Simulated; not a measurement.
# The vacancy V_Si in SiO2 (P3_221) at charge −2

One charge state (−2) of a vacancy in SiO2 (P3_221), run in a cell of 72 host atoms with 1 Si taken out.

Main program and level: unnamed code; plane-wave PAW DFT, PBEsol; relaxation and single points of a defect supercell at fixed charge in a uniform background.

## Step 1: Starting point

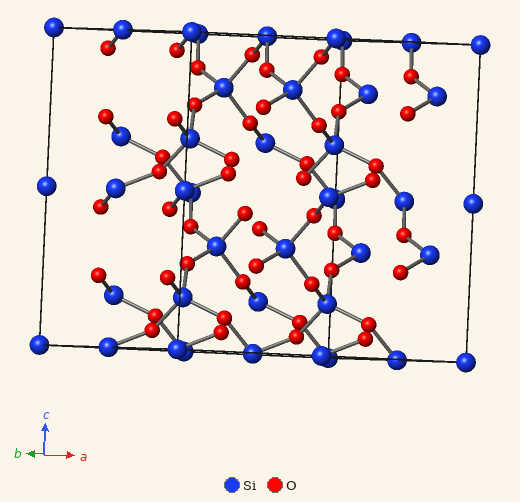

The starting structure, seen slightly off an axis (silicon blue, oxygen red). Bonds to atoms that aren't drawn are left out. Some periodic images of atoms are drawn too.

The cell holds 71 atoms: 23 Si and 48 O. Cell: a = 9.896 Å, b = 9.896 Å, c = 10.882 Å, α = 90.0°, β = 90.0°, γ = 120.0°. It derives from SiO2 (space group P3_221). Nearest the centre at fractional (0.265, 0.265, 0.500): O16 at 1.62 Å, O5 at 1.62 Å, O7 at 1.62 Å, O14 at 1.62 Å, Si20 at 3.08 Å, Si45 at 3.08 Å, Si10 at 3.08 Å, Si3 at 3.08 Å. The cell carries charge −2.

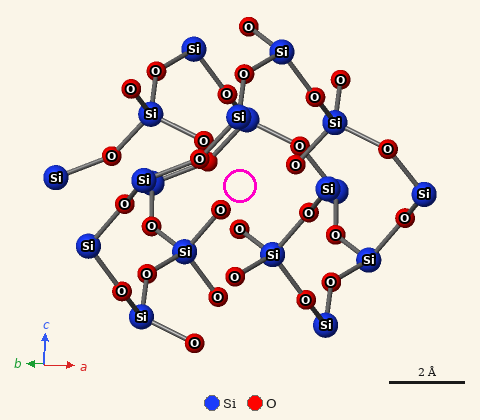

The atoms within 5 Å of the centre. A ring marks the centre wherever it is empty.

The host's dielectric constants go in as inputs: (2.49, 2.49, 2.52) for the electrons alone, (4.62, 4.62, 4.85) with the ions, from a response run on this crystal (DFPT, PBEsol) at that run's own cell.

The cell's shortest repeat is 9.9 Å.

The total moment is held at 2 μB.

## Step 2: Geometry, PBEsol

Random displacements of about 0.05 Å break the site symmetry at the start, so that the relaxation can reach a distorted minimum if there is one. Forces are taken at one point at (¼, ¼, ¼). The cell holds 2 electrons more than the neutral one, with a uniform background that keeps it neutral on the whole. The moment is locked at 2 μB to get this spin state; other moments, where tried, are runs of their own.

File qm2_M2.relax/input.yaml:

```yaml
crystal:
  lattice:
    - [9.89597334, 0.0, 0.0]
    - [-4.94798667, 8.57016431, 0.0]
    - [0.0, 0.0, 10.88247842]
  atoms:
    - { symbol: Si, position: [0.0, 0.23518716, 0.16666667] }
    - { symbol: Si, position: [0.26481284, 0.26481284, 0.0] }
    - { symbol: Si, position: [0.23518716, 0.0, 0.33333333] }
    - { symbol: O, position: [0.0728039, 0.36653248, 0.27390324] }
    - { symbol: O, position: [0.29372858, 0.4271961, 0.44056991] }
    - { symbol: O, position: [0.13346752, 0.20627142, 0.10723658] }
    - { symbol: O, position: [0.20627142, 0.13346752, 0.39276342] }
    - { symbol: O, position: [0.4271961, 0.29372858, 0.05943009] }
    - { symbol: O, position: [0.36653248, 0.0728039, 0.22609676] }
    - { symbol: Si, position: [0.0, 0.23518716, 0.66666667] }
    - { symbol: Si, position: [0.23518716, 0.0, 0.83333333] }
    - { symbol: O, position: [0.0728039, 0.36653248, 0.77390324] }
    - { symbol: O, position: [0.29372858, 0.4271961, 0.94056991] }
    - { symbol: O, position: [0.13346752, 0.20627142, 0.60723658] }
    - { symbol: O, position: [0.20627142, 0.13346752, 0.89276342] }
    - { symbol: O, position: [0.4271961, 0.29372858, 0.55943009] }
    - { symbol: O, position: [0.36653248, 0.0728039, 0.72609676] }
    - { symbol: Si, position: [0.0, 0.73518716, 0.16666667] }
    - { symbol: Si, position: [0.26481284, 0.76481284, 0.0] }
    - { symbol: Si, position: [0.23518716, 0.5, 0.33333333] }
    - { symbol: O, position: [0.0728039, 0.86653248, 0.27390324] }
    - { symbol: O, position: [0.29372858, 0.9271961, 0.44056991] }
    - { symbol: O, position: [0.13346752, 0.70627142, 0.10723658] }
    - { symbol: O, position: [0.20627142, 0.63346752, 0.39276342] }
    - { symbol: O, position: [0.4271961, 0.79372858, 0.05943009] }
    - { symbol: O, position: [0.36653248, 0.5728039, 0.22609676] }
    - { symbol: Si, position: [0.0, 0.73518716, 0.66666667] }
    - { symbol: Si, position: [0.26481284, 0.76481284, 0.5] }
    - { symbol: Si, position: [0.23518716, 0.5, 0.83333333] }
    - { symbol: O, position: [0.0728039, 0.86653248, 0.77390324] }
    - { symbol: O, position: [0.29372858, 0.9271961, 0.94056991] }
    - { symbol: O, position: [0.13346752, 0.70627142, 0.60723658] }
    - { symbol: O, position: [0.20627142, 0.63346752, 0.89276342] }
    - { symbol: O, position: [0.4271961, 0.79372858, 0.55943009] }
    - { symbol: O, position: [0.36653248, 0.5728039, 0.72609676] }
    - { symbol: Si, position: [0.5, 0.23518716, 0.16666667] }
    - { symbol: Si, position: [0.76481284, 0.26481284, 0.0] }
    - { symbol: Si, position: [0.73518716, 0.0, 0.33333333] }
    - { symbol: O, position: [0.5728039, 0.36653248, 0.27390324] }
    - { symbol: O, position: [0.79372858, 0.4271961, 0.44056991] }
    - { symbol: O, position: [0.63346752, 0.20627142, 0.10723658] }
    - { symbol: O, position: [0.70627142, 0.13346752, 0.39276342] }
    - { symbol: O, position: [0.9271961, 0.29372858, 0.05943009] }
    - { symbol: O, position: [0.86653248, 0.0728039, 0.22609676] }
    - { symbol: Si, position: [0.5, 0.23518716, 0.66666667] }
    - { symbol: Si, position: [0.76481284, 0.26481284, 0.5] }
    - { symbol: Si, position: [0.73518716, 0.0, 0.83333333] }
    - { symbol: O, position: [0.5728039, 0.36653248, 0.77390324] }
    - { symbol: O, position: [0.79372858, 0.4271961, 0.94056991] }
    - { symbol: O, position: [0.63346752, 0.20627142, 0.60723658] }
    - { symbol: O, position: [0.70627142, 0.13346752, 0.89276342] }
    - { symbol: O, position: [0.9271961, 0.29372858, 0.55943009] }
    - { symbol: O, position: [0.86653248, 0.0728039, 0.72609676] }
    - { symbol: Si, position: [0.5, 0.73518716, 0.16666667] }
    - { symbol: Si, position: [0.76481284, 0.76481284, 0.0] }
    - { symbol: Si, position: [0.73518716, 0.5, 0.33333333] }
    - { symbol: O, position: [0.5728039, 0.86653248, 0.27390324] }
    - { symbol: O, position: [0.79372858, 0.9271961, 0.44056991] }
    - { symbol: O, position: [0.63346752, 0.70627142, 0.10723658] }
    - { symbol: O, position: [0.70627142, 0.63346752, 0.39276342] }
    - { symbol: O, position: [0.9271961, 0.79372858, 0.05943009] }
    - { symbol: O, position: [0.86653248, 0.5728039, 0.22609676] }
    - { symbol: Si, position: [0.5, 0.73518716, 0.66666667] }
    - { symbol: Si, position: [0.76481284, 0.76481284, 0.5] }
    - { symbol: Si, position: [0.73518716, 0.5, 0.83333333] }
    - { symbol: O, position: [0.5728039, 0.86653248, 0.77390324] }
    - { symbol: O, position: [0.79372858, 0.9271961, 0.94056991] }
    - { symbol: O, position: [0.63346752, 0.70627142, 0.60723658] }
    - { symbol: O, position: [0.70627142, 0.63346752, 0.89276342] }
    - { symbol: O, position: [0.9271961, 0.79372858, 0.55943009] }
    - { symbol: O, position: [0.86653248, 0.5728039, 0.72609676] }
  host:
    repeats: [2, 2, 2]
    atoms:
      - { symbol: Si, position: [0.0, 0.47037431, 0.33333333] }
      - { symbol: Si, position: [0.52962569, 0.52962569, 0.0] }
      # ... 7 more atoms of the perfect host
total_charge: -2
basis:
  ecutwfc: 420
  xc_grid: 2
hamiltonian:
  xc: pbesol
kpoints:
  mp_grid: { grid: [1, 1, 1], shift: [0.25, 0.25, 0.25] }
magnetization:
  spin_polarized: true
  initial_magnetization: 2
  spin_locking: { lock_magnetization: hard }
scf:
  occupations: { method: fixed }
  max_iter: 80
output:
  forces: true
  charged_corrections:
    epsilon: [2.49, 2.49, 2.52]
    static_epsilon: [4.62, 4.62, 4.85]
    defect_position: [0.264813, 0.264813, 0.5]
relax:
  f_tol: 0.02
  max_steps: 80
  random_displacement: { amplitude: 0.05, seed: 2454 }
checkpoint:
  write: "../qm2_M2.relax.run"
  compress: false
  write_wavefunctions: true
  write_every: 100000
```

Launch:

```console
$ dft run input.yaml --threads 8 --pin off --max-ram 22609MiB --backend cpu --events-out ev --progress --plain --runs-dir out
```

Numbers of over 12 decimals in the logs are rounded to 6 here.

Log:

```text
[... repeated set-up lines and file paths are left out, and long positions are rounded to six places ...]
Engine: dft, aarch64-unknown-linux-gnu
Pseudopotentials: kind: paw
Pseudopotential: Si, paw, valence charge 4, recommended cutoff 420 eV (normal), Si.paw
Pseudopotential: O, paw, valence charge 6, recommended cutoff 420 eV (normal), O.paw
Functional definition: PBEsol
  exchange = pbesol_x
  correlation = pbesol_c
Crystal: 71 atoms, lattice volume = 922.944 Å³
Basis set: ecut = 420 eV, 18049 PW (Γ), exchange–correlation on 144×144×150 points (8 copies of the dense FFT grid, shifted against one another)
Bands: 263, of which v1, the nominal top of the filled ones, is band 191 counted from 1 (190 counted from 0)
Symmetry: 1 space group operations
k-points: 1
Non-local potential: Si, projectors of the file, l = 0: 2, l = 1: 2, l = 2: 2
Non-local potential: O, projectors of the file, l = 0: 2, l = 1: 2, l = 2: 1
PAW form: soft (Blöchl's): semilocal exchange-correlation on the pseudo side does not see the compensation charge
PAW frozen core: Si, regenerated for the run's functional, and the local potential with it (the file was generated under x = pbe(κ = 0.804, μ = 0.219515), c = pbe(β = 0.066725))
PAW frozen core: O, regenerated for the run's functional, and the local potential with it (the file was generated under x = pbe(κ = 0.804, μ = 0.219515), c = pbe(β = 0.066725))
PAW one-centre angular grid: Si, 110 points (default); XC on 64 Gauss nodes
PAW one-centre angular grid: O, 110 points (default); XC on 64 Gauss nodes
Initial density: superposition of atomic densities (chi_scale 0.1, normalization cell, long waves kept (reshape's long-wave potential 0.33 eV rms))
Starting moments: Σ|m| = 2 μB on 71 of 71 sites
Initial wavefunctions: pseudopotential atomic-orbital guess
Functional: x = pbesol(κ = 0.804, μ = 0.123457), c = pbesol(β = 0.046)
SCF iter   1: F=—  HF=-41298.553746 eV  |F-HF|=—  |Δ(HF+E_count)|=         —  Δρ=5.97e-2 (↑5.48e-2 ↓5.97e-2)  dr2=1.09e2  dr2_m=1.81e0  M=2.000 μB ∫|m|=2.091 μB  β_m=0.30  ethr=3.10e-3  ⟨swp⟩=4.0  Hψ=1868  notcnv=0  defer=134
preconditioner: auto → Resta (q_TF=auto, 2.355 Å⁻¹)  ε∞=2.9  [insulator: Δε(μ)=0.131 eV  Ē_g=17.390 eV  n_scr=212 (ndim 8)  ℏωp=23.9 eV  f_vac=0.010  ε∞_Penn≈2.9]
spin=Collinear: Resta preconditioning applied to the charge; magnetization (m = ρ↑ − ρ↓) channel mixes plain (no charge-response kernel on spin).
SCF iter   2: F=—  HF=-41276.674622 eV  |F-HF|=—  |Δ(HF+E_count)|=    2.19e1  Δρ=4.10e-2 (↑2.78e-2 ↓4.10e-2)  dr2=3.97e1  dr2_m=1.82e0  M=2.000 μB ∫|m|=2.133 μB  β_m=0.38  ethr=3.10e-3  ⟨swp⟩=3.0  Hψ=931  notcnv=0  defer=140
SCF iter   3: F=—  HF=-41272.595924 eV  |F-HF|=—  |Δ(HF+E_count)|=    4.08e0  Δρ=3.07e-2 (↑1.85e-2 ↓3.07e-2)  dr2=1.80e1  dr2_m=9.22e-1  M=2.000 μB ∫|m|=2.118 μB  β_m=0.37  ethr=3.10e-3  ⟨swp⟩=2.5  Hψ=784  notcnv=0  defer=140
SCF iter   4: F=—  HF=-41270.349044 eV  |F-HF|=—  |Δ(HF+E_count)|=    2.25e0  Δρ=2.95e-2 (↑1.11e-2 ↓2.95e-2)  dr2=1.53e1  dr2_m=1.52e0  M=2.000 μB ∫|m|=2.139 μB  β_m=0.51  ethr=3.10e-3  ⟨swp⟩=2.0  Hψ=766  notcnv=0  defer=140
SCF iter   5: F=—  HF=-41271.068001 eV  |F-HF|=—  |Δ(HF+E_count)|=   7.19e-1  Δρ=2.39e-2 (↑9.65e-3 ↓2.39e-2)  dr2=1.01e1  dr2_m=7.98e-1  M=2.000 μB ∫|m|=2.139 μB  β_m=0.45  ethr=3.10e-3  ⟨swp⟩=2.0  Hψ=840  notcnv=0  defer=140
SCF iter   6: F=—  HF=-41270.541713 eV  |F-HF|=—  |Δ(HF+E_count)|=   5.26e-1  Δρ=2.23e-2 (↑3.82e-3 ↓2.23e-2)  dr2=6.73e0  dr2_m=8.98e-1  M=2.000 μB ∫|m|=2.174 μB  β_m=0.49  ethr=2.65e-3  ⟨swp⟩=2.0  Hψ=559  notcnv=0  defer=133
SCF iter   7: F=—  HF=-41270.345204 eV  |F-HF|=—  |Δ(HF+E_count)|=   1.97e-1  Δρ=2.30e-2 (↑2.55e-3 ↓2.30e-2)  dr2=9.69e0  dr2_m=1.01e0  M=2.000 μB ∫|m|=2.194 μB  β_m=0.38  ethr=1.76e-3  ⟨swp⟩=2.0  Hψ=552  notcnv=0  defer=132
SCF iter   8: F=—  HF=-41270.070017 eV  |F-HF|=—  |Δ(HF+E_count)|=   2.75e-1  Δρ=1.79e-2 (↑9.74e-4 ↓1.79e-2)  dr2=5.44e0  dr2_m=6.74e-1  M=2.000 μB ∫|m|=2.155 μB  β_m=0.31  ethr=1.76e-3  ⟨swp⟩=2.0  Hψ=554  notcnv=0  defer=132
SCF iter   9: F=—  HF=-41269.890945 eV  |F-HF|=—  |Δ(HF+E_count)|=   1.79e-1  Δρ=1.54e-2 (↑1.15e-3 ↓1.54e-2)  dr2=3.68e0  dr2_m=5.01e-1  M=2.000 μB ∫|m|=2.162 μB  β_m=0.47  ethr=1.42e-3  ⟨swp⟩=2.0  Hψ=397  notcnv=0  defer=132
SCF iter  10: F=—  HF=-41269.697565 eV  |F-HF|=—  |Δ(HF+E_count)|=   1.93e-1  Δρ=1.24e-2 (↑7.24e-4 ↓1.24e-2)  dr2=1.69e0  dr2_m=3.18e-1  M=2.000 μB ∫|m|=2.119 μB  β_m=0.44  ethr=9.64e-4  ⟨swp⟩=2.0  Hψ=560  notcnv=0  defer=134
SCF iter  11: F=—  HF=-41269.715789 eV  |F-HF|=—  |Δ(HF+E_count)|=   1.82e-2  Δρ=1.29e-2 (↑5.36e-4 ↓1.29e-2)  dr2=1.44e0  dr2_m=3.53e-1  M=2.000 μB ∫|m|=2.128 μB  β_m=0.39  ethr=4.43e-4  ⟨swp⟩=1.0  Hψ=394  notcnv=0  defer=132
SCF iter  12: F=—  HF=-41269.664109 eV  |F-HF|=—  |Δ(HF+E_count)|=   5.17e-2  Δρ=8.16e-3 (↑8.10e-4 ↓8.16e-3)  dr2=3.52e-1  dr2_m=1.55e-1  M=2.000 μB ∫|m|=2.116 μB  β_m=0.32  ethr=3.78e-4  ⟨swp⟩=2.0  Hψ=545  notcnv=0  defer=132
SCF iter  13: F=—  HF=-41269.672970 eV  |F-HF|=—  |Δ(HF+E_count)|=   8.86e-3  Δρ=5.60e-3 (↑5.67e-4 ↓5.60e-3)  dr2=1.19e-1  dr2_m=7.50e-2  M=2.000 μB ∫|m|=2.123 μB  β_m=0.93  ethr=9.20e-5  ⟨swp⟩=2.0  Hψ=618  notcnv=0  defer=133
[...]
relax step   7: F+E_penalty+E_count = -41273.95948932 eV  Δ(F+E_penalty+E_count) = -5.821e-2 eV  max|allowed force component| = 1.325e-1 eV/Å  Δτ_max = 0.1545 Å  (12 SCF iters, dr2 threshold 1.82e-5 eV, accepted)
relax step   8: F+E_penalty+E_count = -41273.97087818 eV  Δ(F+E_penalty+E_count) = -1.139e-2 eV  max|allowed force component| = 6.203e-2 eV/Å  Δτ_max = 0.0921 Å  (13 SCF iters, dr2 threshold 6.61e-6 eV, accepted)
relax step   9: F+E_penalty+E_count = -41273.97630268 eV  Δ(F+E_penalty+E_count) = -5.425e-3 eV  max|allowed force component| = 4.330e-2 eV/Å  Δτ_max = 0.0491 Å  (11 SCF iters, dr2 threshold 8.43e-7 eV, accepted)
relax step  10: F+E_penalty+E_count = -41273.97781386 eV  Δ(F+E_penalty+E_count) = -1.511e-3 eV  max|allowed force component| = 2.274e-2 eV/Å  Δτ_max = 0.0183 Å  (11 SCF iters, dr2 threshold 4.11e-7 eV, accepted)
relax step  11: F+E_penalty+E_count = -41273.97796098 eV  Δ(F+E_penalty+E_count) = -1.471e-4 eV  max|allowed force component| = 3.429e-2 eV/Å  Δτ_max = 0.0177 Å  (13 SCF iters, accepted)
[...]
relax step  12: F+E_penalty+E_count = -41273.97815491 eV  Δ(F+E_penalty+E_count) = -1.939e-4 eV  max|allowed force component| = 1.240e-2 eV/Å  Δτ_max = 0.0106 Å  (9 SCF iters, accepted)
NSCF: frozen V_eff on 1 k-points
the band table was solved once a step of the walk had ended and its energy, with any forces and stress, was formed, with the checks that follow a solve (2808 applications of the Hamiltonian). They found nothing against the state; [...]
SCF converged after 9 iterations
Stability checked in part: among states of this total moment the steps that led to this state did not find it unstable. No probe was made; neither looks for a lower state of another moment (fixed_total_moment; see scf.lower_state_search)
Magnetization: 2.0000 μB (192.0000 up, 190.0000 down)
Absolute magnetization: 2.1299 μB (∫|ρ↑−ρ↓|, with the PAW one-centre terms)
Spin contamination: 0.0073 ħ² per cell (⟨S²⟩ above its minimum at these occupations)
Per-site moments (μB) at R_I (Å): [(-6.316095324502806e-5, 0.663140), (-6.409806975057335e-6, 0.666086), (0.00037706, 0.657624), [... 68 left out ...]
Free energy (F): -41273.978155 eV
Harris-Foulkes:  -41273.978155 eV  (|F-HF|=2.02e-8)
Internal energy: -41273.978155 eV  (E = F + TS)
E sigma→0 (E₀):  -41273.978155 eV
Fermi energy:    3.718198 (↑ 3.299832, ↓ 3.718198) eV
--- Per-component energies (eV) ---
  E_band       = -1763.236768
  E_kinetic    = 9575.267307
  E_local      = -23634.676835  (includes V_loc(G=0)·N_el)
  E_nonlocal   = 2885.594745
  E_hartree    = 8425.655185
  E_xc         = -4791.301613
  E_vxc        = -5612.180972  (∫ρ·V_xc dr)
  E_paw        = -18838.074330  (= ΣΔE_a)
  E_vpaw       = -1828.672535  (= ΣTr[D̂ρ^β])
  E_aug_tail   = 0.123656  (compensation charges beyond the density's cutoff)
  E_ewald      = -14898.985984
  E_core_change = 2.419715  (= ΣΔE_core)
  E_smearing   = -0.000000  (= −TS)
  E_closure    = -0.000000  (closes the sum)
  E_deformation_potential = -22.844688  (in the stress; not in F)
  Σ components = -41273.978155   (vs F -41273.978155, Δ=0.00e0)
--- Forces (eV/Å), atoms counted from 1 ---
  atom   1  Si     0.00288698     0.00102044     0.00343888
  atom   2  Si    -0.00029225    -0.00196892    -0.00156484
  atom   3  Si    -0.00367672     0.00740924    -0.00042691
  atom   4  O     -0.00151784    -0.00447879    -0.00241290
  atom   5  O     -0.00241956     0.00045498    -0.00266918
  [... 1 atom left out ...]
  atom   7  O      0.00319008    -0.00087534    -0.00142649
  [... 2 atoms left out ...]
  atom  10  Si     0.01239681    -0.00286446     0.00127824
  [... 3 atoms left out ...]
  atom  14  O     -0.00325222     0.00174549     0.00480153
  [... 1 atom left out ...]
  atom  16  O      0.00279439     0.00117401     0.00096270
  atom  17  O     -0.00211250    -0.00372060     0.00300587
  [... 2 atoms left out ...]
  atom  20  Si     0.00467256    -0.00346346     0.00738921
  [... 24 atoms left out ...]
  atom  45  Si    -0.00641781     0.00149292    -0.00764808
  [... 26 atoms left out ...]
  max |Σ_I F_I| component: 4.19e-5 eV/Å
--- Charged-cell corrections in eV (Makov–Payne, q = -2.000 e, ε = [4.620, 4.620, 4.850]) ---
  F (periodic)     = -41273.978155  (uncorrected; the corrections below are reported, never added to it)
  E_corr1          = +1.789427  (monopole, q²α_M/2ε̄L, of the cell on which ε is isotropic)
  F Makov-Payne    = -41272.188728  (F + E_corr1; no measured alignment; for a localised charge, not one spread in a band: unchecked)
  no potential alignment in this run, which stands beside a crystal: run the host's input off dft write-host-input, and read the two finished runs by dft place-levels (neither reads a slab, a wire or a sheet, whose cell leaves a vacuum)
--- Band table (eV) ---
  k-point 0 ↑: bands = ["-17.2593", "-17.0915", "-17.0644", "-17.0278", [... 255 left out ...] "13.7128", "13.7803", "13.8264", "13.8844"]
  k-point 0 ↓: bands = ["-17.2577", "-17.0905", "-17.0624", "-17.0260", [... 255 left out ...] "13.7333", "13.7962", "13.8452", "13.9015"]
--- Relaxed structure (12 steps of the walk, 12 accepted, 0 SCFs on fresh bases) ---
  F+E_penalty+E_count = -41273.97815491 eV   max|allowed force component| = 1.240e-2 eV/Å
  atoms:
    - { symbol: Si, position: [0.002918, 0.243645, 0.169759] }
    - { symbol: Si, position: [0.267186, 0.266728, -0.000130] }
    - { symbol: Si, position: [0.227446, 0.017723, 0.335094] }
    - { symbol: O, position: [0.074127, 0.376487, 0.273967] }
    - { symbol: O, position: [0.282797, 0.448062, 0.465523] }
    [... 1 atom left out ...]
    - { symbol: O, position: [0.178617, 0.146234, 0.360471] }
    [... 2 atoms left out ...]
    - { symbol: Si, position: [0.018372, 0.227226, 0.664217] }
    [... 3 atoms left out ...]
    - { symbol: O, position: [0.146342, 0.177636, 0.638395] }
    [... 1 atom left out ...]
    - { symbol: O, position: [0.446296, 0.282602, 0.535543] }
    - { symbol: O, position: [0.376815, 0.073446, 0.726127] }
    [... 2 atoms left out ...]
    - { symbol: Si, position: [0.234807, 0.503448, 0.344361] }
    [... 24 atoms left out ...]
    - { symbol: Si, position: [0.503302, 0.234339, 0.655741] }
    [... 26 atoms left out ...]
```

The job ended after 7 min (8 threads of Arm Neoverse V2, shared host; peak memory 2.8 GiB).

The steps of the relaxation:

```tsv
step	energy less that of the first step (eV)	largest force component (eV/Å)
1	0.0000	6.3674
2	-2.1984	3.9670
3	-3.9379	0.5333
4	-4.1367	0.3232
5	-4.1934	0.2017
6	-4.2090	0.2161
7	-4.2672	0.1325
8	-4.2786	0.0620
9	-4.2840	0.0433
10	-4.2855	0.0227
11	-4.2856	0.0343
12	-4.2858	0.0124
```

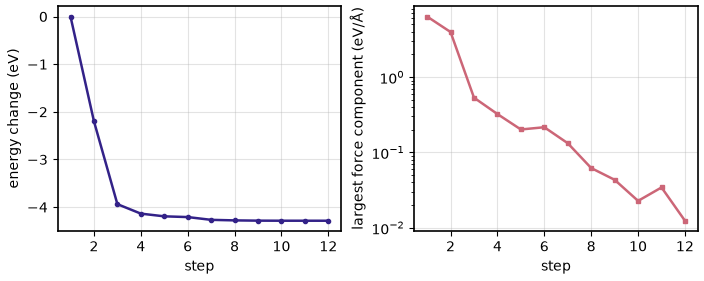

Energy and largest force along the relaxation.

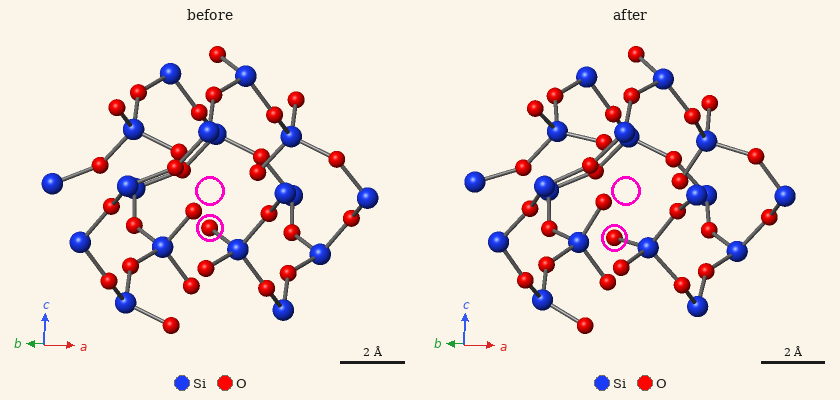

Before and after: the atoms that start within 5 Å of the centre. O7, which moves most, is ringed if it is among them. A ring with no atom in it marks the empty centre.

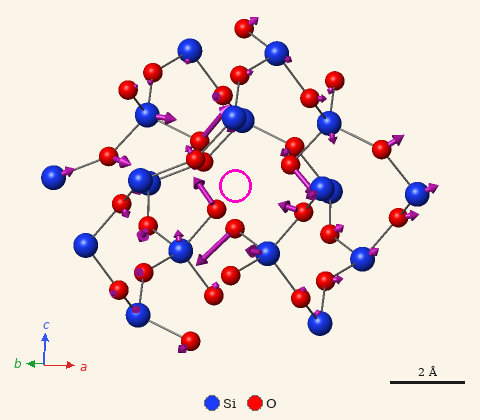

Displacements in the relaxation from the typed sites near the centre, exaggerated, the mean shift taken out; the longest in the cell stands for 0.50 Å. A ring marks the centre wherever it is empty.

The atoms that moved most (Å, from the sites as typed, ahead of the random displacement, the mean shift of all atoms taken out):

```tsv
atom	dx	dy	dz	length
O7	-0.340	0.110	-0.350	0.500
O14	0.266	-0.245	0.341	0.497
O5	-0.215	0.180	0.273	0.391
O16	0.241	-0.095	-0.258	0.366
O22	-0.208	0.097	0.058	0.237
O52	0.185	-0.133	-0.058	0.235
Si10	0.218	-0.067	-0.025	0.230
Si3	-0.167	0.153	0.021	0.227
```

The largest force component ends at 0.0124 eV/Å, within the tolerance of 0.02 eV/Å. The energy fell by 4.29 eV, counted from the randomly displaced start.

Neighbours of the ideal centre at the end:

```tsv
atom	distance (Å)
O16	1.758
O5	1.772
O14	1.837
O7	1.846
Si10	2.894
Si3	2.904
Si20	3.039
Si45	3.041
```

(Continued in part 2 of 2.)

[Logs are printed without paths, hosts, clocks, repeated set-up lines and the standing remarks that a program may print on its own settings, such as how far it seeks lower states.]

[Hosts, paths, dates, database ids (printed as entryN), source tags and the programs' standing remarks are cut or masked in the printed files.]

[A defect's name tells the site on which it was built; relaxed atoms can leave that site.]

[For some hosts the program warned that the k-mesh of the response run may be too coarse for force constants and the static dielectric constant; such warnings are not shown here.]
